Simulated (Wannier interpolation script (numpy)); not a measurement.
# OsSi: spin Hall effect against filling

OsSi, cubic, space group Pm3̄m (No. 221), a = 2.938 Å. The run is a PBE calculation with spin–orbit coupling in Quantum ESPRESSO; Wannier functions (5 × 5 × 5 k-points) carry it to the 105 × 105 × 105 points of the sum, with Fermi occupations at 100 K. Here σ^z_xy means spin along z carried along x by a field along y, in units of (ħ/e) S/cm; papers that use ħ/2e print twice the number. In this cubic crystal one number holds for every such set of perpendicular axes, up to the sign.

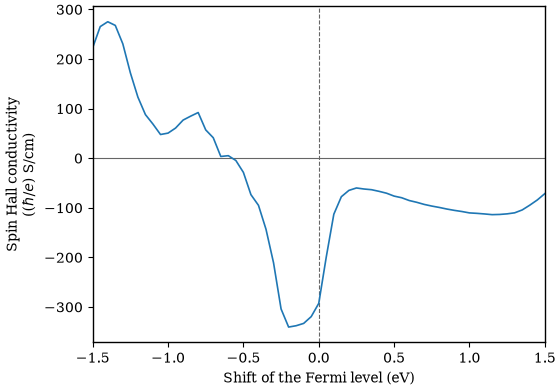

## Exercises

1. How large is the spin Hall conductivity at the Fermi level?
2. Does the sign change within the plot, and where?
3. Would a small change of filling matter?

## Answers

1. −293 (ħ/e) S/cm.
2. Yes, at about −0.55 eV.
3. Yes: within ±0.1 eV the value runs from −333 to −113 (ħ/e) S/cm.

The unnamed code, with its own potentials, gives −281 (ħ/e) S/cm for the same cell. Small kinks in the curve can come from the finite mesh. The horizontal axis shifts the Fermi level through fixed bands, a rough stand-in for doping or alloying. Only the intrinsic part is computed, which comes from the bands of the perfect crystal; scattering at impurities adds to it in experiment. Whether OsSi takes this structure at room conditions isn't tested here.

Wall times in the study that this comes from, which may hold more runs than are used here (PBE, spin-orbit, SiOs, 2 atoms, cutoff 857.2 eV), on shared hosts:

| program | run | k-mesh | hardware | wall time |
| --- | --- | --- | --- | --- |
| Quantum ESPRESSO's pw.x | SCF | 9×9×9 | 2 MPI ranks of Arm Neoverse V2 | 24 s |
| Quantum ESPRESSO's pw.x | states at fixed density | 5×5×5 | 2 MPI ranks of Arm Neoverse V2 | 1.9 min |
| Wannier interpolation script | sums over meshes up to 105×105×105 | 5×5×5 | 2 threads of Arm Neoverse V2 | 61 s |

Each time is that of one step. Some steps read the files of earlier runs, which need not all be listed here.
